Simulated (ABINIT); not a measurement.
# Beyond one shot: TlBr (Pm-3m), part 3 of 3

How far does self-consistency move the gap of TlBr (Pm-3m)?

ABINIT 10.8.3; PBE and many-body steps on it, plane waves. Known limits of the many-body steps: not at the basis limit; exchange with frozen shells missing; no spin-orbit coupling; coarse k mesh.

So far. Step 10 (evGW, cycle 1): Against G0W0 in ABINIT (2×2×2 mesh, 51 bands, screening to 106.1 eV, Godby-Needs plasmon pole), the gap moves by +0.221 eV. Step 13 (evGW, cycle 2): Against the cycle before, the gap moves by +0.027 eV.

## Step 15: Screening, 2×2×2 mesh, 51 bands, screening to 106.1 eV

This step: RPA screening on PBE from quasiparticle energies, plane waves, norm-conserving pseudopotentials.

run.abi

```
acell 3*1.0 Angstrom
rprim 
  3.980000000000 0.000000000000 0.000000000000
  0.000000000000 3.980000000000 0.000000000000
  0.000000000000 0.000000000000 3.980000000000
ntypat 2
znucl 81 35
natom 2
typat 1 2
xred 
  0.000000000000 0.000000000000 0.000000000000
  0.500000000000 0.500000000000 0.500000000000
pp_dirpath "pseudos"
pseudos "Tl.upf, Br.upf"
ecut 27
ngkpt 2 2 2
nshiftk 1
shiftk 0 0 0
kptopt 1
chksymbreak 0
istwfk *1
occopt 1
irdwfk 1
optdriver 3
nband 51
ecuteps 3.9
inclvkb 2
awtr 1
symchi 1
irdqps 1
gwcalctyp 10
nqptdm 3
qptdm 
  0.5000000000 0.0000000000 0.0000000000
  0.5000000000 0.5000000000 0.0000000000
  0.5000000000 0.5000000000 0.5000000000
indata_prefix "in"
outdata_prefix "out"
tmpdata_prefix "tmp"
```

mrgscr.stdin

```
2
merged
q0_SCR
out_SCR
1
```

Launch:

```console
> OMP_NUM_THREADS=1 mpirun -n 4 abinit run.abi > log; mrgscr < mrgscr.stdin
```

Numbers of over 12 decimals in the logs are rounded to 6 here.

The log of the run:

```text
.Version 10.8.3 of ABINIT. v10.8.2 released Aug 2026.

 Symmetries : space group Pm -3 m (#221); Bravais cP (primitive cubic)
[... echo of the input left out ...]
== DATASET  1 ==================================================================
-   mpi_nproc: 4, omp_nthreads: 1 (-1 if OMP is not activated)

--- !DatasetInfo
iteration_state: {dtset: 1, }
dimensions: {natom: 2, nkpt: 4, mband: 51, nsppol: 1, nspinor: 1, nspden: 1, mpw: 2897, }
cutoff_energies: {ecut:  27.0, pawecutdg:  -1.0, }
[...]
q-point number  1        q = ( 0.500000, 0.000000, 0.000000) [r.l.u.]
--------------------------------------------------------------------------------
[... chi0 elements left out ...]
  Average fulfillment of the sum rule on Im[epsilon] for q-point    2 :     81.33  [%]

--------------------------------------------------------------------------------
  q-point number  2        q = ( 0.500000, 0.500000, 0.000000) [r.l.u.]
--------------------------------------------------------------------------------
[... chi0 elements left out ...]
  Average fulfillment of the sum rule on Im[epsilon] for q-point    3 :     73.89  [%]

 [... 1 further q-points ...]
```

The job ended after 2.8 s (4 MPI ranks of Arm Neoverse V1, shared host; peak memory 0.1 GiB).

This step gave:

- plasma frequency: 20.91 eV
- plane waves in the screening matrix: 171

This screening reads the quasiparticle levels of the cycle before.

## Step 16: evGW, cycle 3

This step: evGW on PBE, plane waves, norm-conserving pseudopotentials.

Edit run.abi of step 15 so:

```diff
@@ -23,12 +23,10 @@
 irdwfk 1
-optdriver 3
+optdriver 4
 nband 51
-ecuteps 3.9
-inclvkb 2
-awtr 1
-symchi 1
-irdqps 1
 gwcalctyp 10
-nqptdm 3
-qptdm 
+ecutsigx 27
+symsigma 1
+nkptgw 4
+kptgw 
+  0.0000000000 0.0000000000 0.0000000000
   0.5000000000 0.0000000000 0.0000000000
@@ -36,2 +34,11 @@
   0.5000000000 0.5000000000 0.5000000000
+bdgw 
+  1 22
+  1 22
+  1 22
+  1 22
+ecuteps 3.9
+irdscr 1
+ppmodel 1
+irdqps 1
 indata_prefix "in"
```

Launch:

```console
> OMP_NUM_THREADS=1 mpirun -n 4 abinit run.abi > log
```

The log of the run:

```text
.Version 10.8.3 of ABINIT. v10.8.2 released Aug 2026.

 Symmetries : space group Pm -3 m (#221); Bravais cP (primitive cubic)
[... echo of the input left out ...]
== DATASET  1 ==================================================================
-   mpi_nproc: 4, omp_nthreads: 1 (-1 if OMP is not activated)

--- !DatasetInfo
iteration_state: {dtset: 1, }
dimensions: {natom: 2, nkpt: 4, mband: 51, nsppol: 1, nspinor: 1, nspden: 1, mpw: 2897, }
cutoff_energies: {ecut:  27.0, pawecutdg:  -1.0, }
[...]
.  kptgw no:  2; Maximum DeltaE = (  -0.046   0.002) for band index: 22
.  kptgw no:  3; Maximum DeltaE = (  -0.338  -0.227) for band index:  1
.  kptgw no:  4; Maximum DeltaE = (  -0.779  -0.009) for band index:  1

== END DATASET(S) ==============================================================
================================================================================

 -outvars: echo values of variables after computation  --------
           etotal      0.0000000000E+00
            nband          51
             nkpt           4
          spgroup         221
 [... the other variables as echoed above ...]

 Calculation completed.
```

Wall time 12 s (4 MPI ranks); peak memory 0.7 GiB; 48 s of CPU time.

This step gave:

| Quantity | Value |
| --- | --- |
| quasiparticle gap on the mesh | 2.571 eV |
| gap of the density functional on the mesh | 1.863 eV |
| k of the valence top | 0.5, 0, 0 |
| k of the conduction bottom | 0.5, 0, 0 |
| least direct quasiparticle gap on the computed points | 2.571 eV |

Against the cycle before, the gap moves by −0.006 eV.

## Step 17: The runs together

Times are wall times on 4 MPI ranks of Arm Neoverse V1, shared host, good to a factor of about two. A run's time includes the screening step that it read.

```
           run   mesh  bands  screening cutoff (eV)  DFT gap (eV)  gap on the mesh (eV)  direct (eV)  ε∞ used   time
          G0W0  2×2×2     51                  106.1         1.863                 2.329        2.329    15.97  6.9 s
evGW0, cycle 1  2×2×2     51                  106.1         1.863                 2.443        2.443    15.97   15 s
evGW0, cycle 2  2×2×2     51                  106.1         1.863                 2.405        2.405    15.97   15 s
evGW0, cycle 3  2×2×2     51                  106.1         1.863                 2.411        2.411    15.97   15 s
 evGW, cycle 1  2×2×2     51                  106.1         1.863                 2.550        2.550    13.02   18 s
 evGW, cycle 2  2×2×2     51                  106.1         1.863                 2.577        2.577    12.49   18 s
 evGW, cycle 3  2×2×2     51                  106.1         1.863                 2.571        2.571    12.46   18 s
```

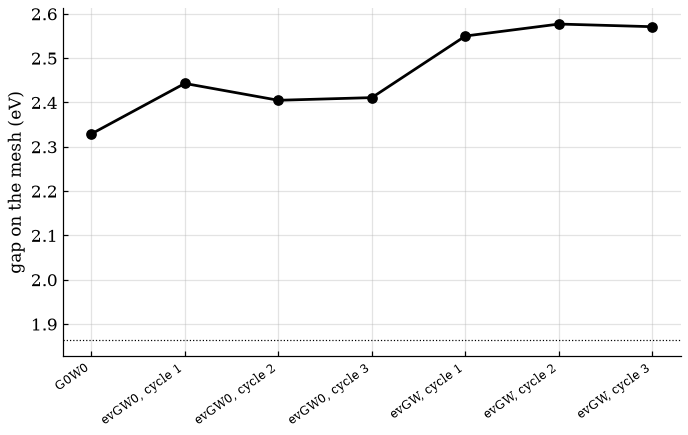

The gap through the cycles; the dotted line is the starting gap.

## Step 18: Outcome

```json
{"G0W0": "2.329 eV", "evGW0, cycle 1": "2.443 eV", "evGW0, cycle 2": "2.405 eV", "evGW0, cycle 3": "2.411 eV", "evGW, cycle 1": "2.550 eV", "evGW, cycle 2": "2.577 eV", "evGW, cycle 3": "2.571 eV", "known limits": "not at the basis limit; exchange with frozen shells missing; no spin-orbit coupling; coarse k mesh"}
```

In words: Only the bands that the input lists are updated; the others, empty or deep, keep the functional's energies or take a rigid shift. The evGW loop starts from the last levels of evGW0, so its cycles and time come on top of those. evGW0 ends at 2.41 eV, +0.08 eV from G0W0, after 3 cycles that took 36 s beside the first screening; the last moved the gap by 0.006 eV. evGW ends at 2.57 eV, +0.24 eV from G0W0, after 3 cycles that took 53 s beside the first screening; the last moved the gap by 0.006 eV. The first cycle of evGW0 takes the full correction, without the factor Z, so it overshoots the one-shot value. Bands and cutoff are finite, so the gap is not at the basis limit. The miss can reach some tenths of an eV and take either sign; the mesh is an error of its own. The 2×2×2 mesh is coarse for this cell, which bears on the long-range parts of exchange and screening. Where an edge is built on 6p states of lead, bismuth or thallium, scalar-relativistic gaps usually stand too wide, by a few tenths to over one eV. The norm-conserving file of at least one element keeps a d shell over frozen s and p shells of the same row. Exchange with those shells is missing from the self-energy, an error of 0.3 to 0.9 eV in cases checked, whose sign depends on which edge lies on those atoms. In the updated screening the q = 0 part is built from Kohn-Sham bands under a rigid shift, the other q from the quasiparticle levels. The many-body steps are scalar-relativistic: spin-orbit coupling is not in them.

[Paths, hosts, dates, memory and timing lines, banners, echoed tables and standing remarks are left out of the program output.]

[Logs are printed without paths, hosts, clocks, repeated set-up lines and the standing remarks that a program may print on its own settings, such as how far it seeks lower states.]

[Runs of the session that timed out or met a known fault of the program may be left out.]

[Hosts, paths, dates, database ids (printed as entryN), source tags and the programs' standing remarks are cut or masked in the printed files.]

[G0W0 gaps are taken among the corrected bands and points alone; a level outside them can change the order at an edge.]

[Where the unnamed code stands beside ABINIT at settings called matched, ABINIT's density can come from a denser mesh and the files from another edition; pairs whose starting gaps differed by over 0.03 eV were left out, so agreement reads better than it is.]
